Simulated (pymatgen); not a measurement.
# Which form of ScF₃?

ScF₃ is shown here in two structures: cubic Pm3̄m with a = 4.012 Å, and trigonal R3̄c with a = 5.244 Å and c = 14.109 Å. Both X-ray powder patterns were calculated from the crystal structure from 10° to 80° for Co Kα radiation (1.7903 Å) (kinematic theory, neutral, spherical atoms, B factors of 1.1 to 1.4 Å²). Lines under 0.5 % of the strongest are left out.

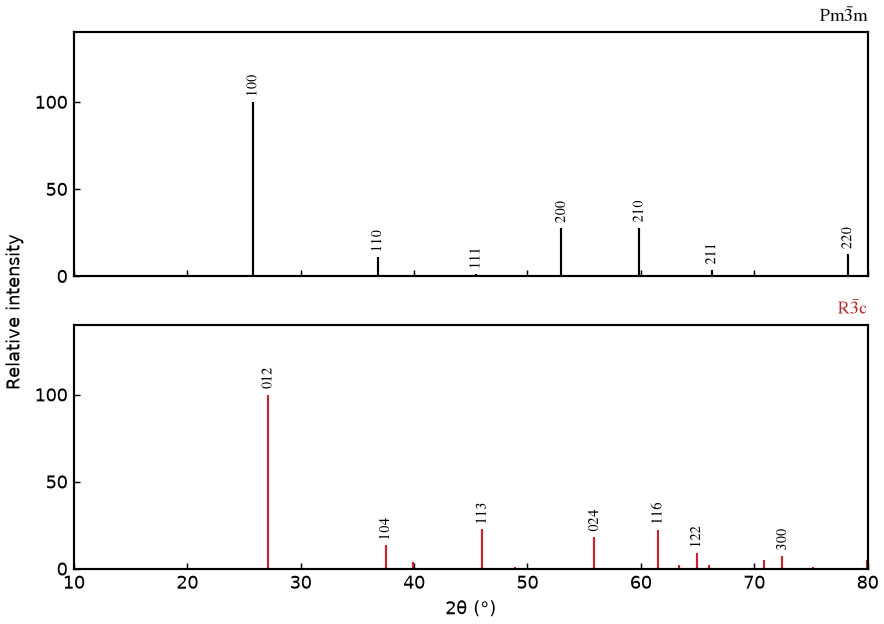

A line at 25.78° (100 %) points to Pm3̄m: R3̄c has none within 0.6° of it. A line at 27.11° (100 %) points to R3̄c: Pm3̄m has none within 0.6° of it. The Pm3̄m form takes 16.1 Å³ an atom, the R3̄c form 14.0 Å³. The simulation doesn't tell which of the two is stable.

Measured cost of the runs behind these results (pymatgen, X-ray powder pattern, ScF3): 2 runs, 1.5 s each, on 1 thread of Arm Neoverse V1, shared host.
